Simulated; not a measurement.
# Neighbours in K₂CrF₆, shell by shell

K₂CrF₆ (space group Fm3̄m, No. 225), with a = 8.181 Å. Cell and atoms were relaxed with PBEsol.

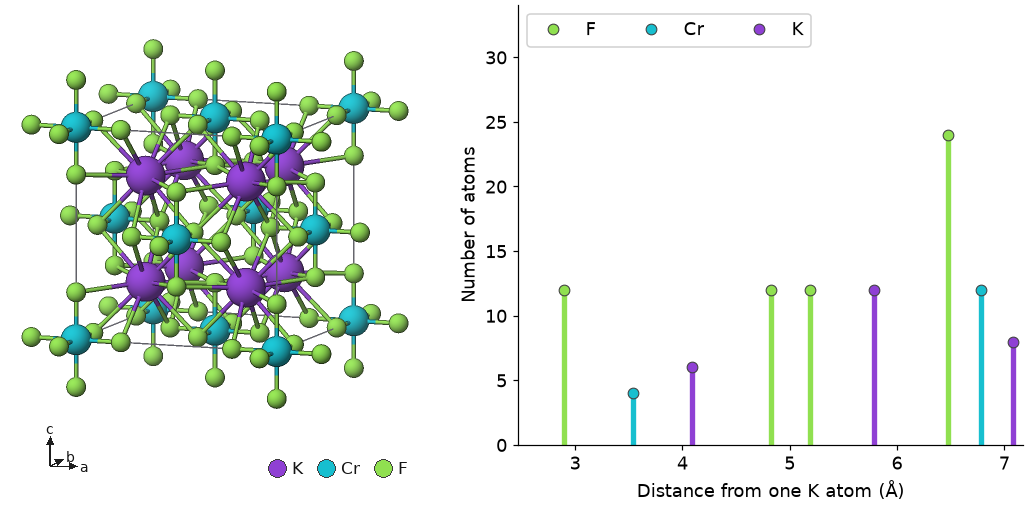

Counting outward from one K, the atoms come in shells: 12 F at 2.90 Å, 4 Cr at 3.54 Å, 6 K at 4.09 Å and 12 F at 4.83 Å. These are the distances at which a pair distribution function of the crystal peaks. The nearest other K atoms lie 4.09 Å away, 1.41 times as far as the first shell.

| distance (Å) | element | atoms |
| --- | --- | --- |
| 2.901 | F | 12 |
| 3.542 | Cr | 4 |
| 4.090 | K | 6 |
| 4.830 | F | 12 |
| 5.192 | F | 12 |
| 5.785 | K | 12 |
| 6.471 | F | 24 |
| 6.783 | Cr | 12 |
| 7.085 | K | 8 |

The structure is taken as given: this run doesn't tell whether it is the form that the compound takes at room conditions.

Measured cost: 6.6 min on 1 thread of Arm Neoverse V2, shared host (cell relaxation, PBEsol, spin-polarised, K2CrF6, 9 atoms, k-mesh 8×8×8, cutoff 420 eV).
